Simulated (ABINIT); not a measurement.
# Electron–phonon coupling in W

Tungsten (W) in the cubic space group Im3̄m; a = 3.184 Å. Computed with PBE in ABINIT: phonons by linear response on 4 × 4 × 4 wavevectors, at the computed lattice constants.

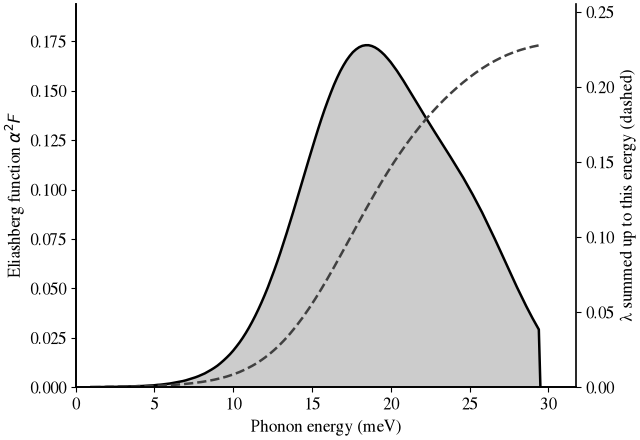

α²F counts the phonons at each energy, weighted by how strongly they scatter electrons at the Fermi level; λ is twice the integral of α²F(ω)/ω. The dashed line ends at λ = 0.23. Half of it comes from phonons under 18.2 meV. The logarithmic mean of the phonon energies, weighted by the coupling, is 17.6 meV.

Spin–orbit coupling is left out; with W in the crystal it can change these values noticeably.

Wall times in the study that this comes from, which may hold more runs than are used here (ABINIT, PBE, W, 1 atom, cutoff 31 Ha), all on 16 MPI ranks of Arm Neoverse V2, shared host:

| run | k-mesh | q-mesh | wall time |
| --- | --- | --- | --- |
| single point | 16×16×16 | – | 5.5 s |
| phonons by linear response | 16×16×16 | 4×4×4 | 14 min |
| electron-phonon coupling | 32×32×32 | 4×4×4 | 41 s |

Each time is that of one step. Some steps read the files of earlier runs, which need not all be listed here.
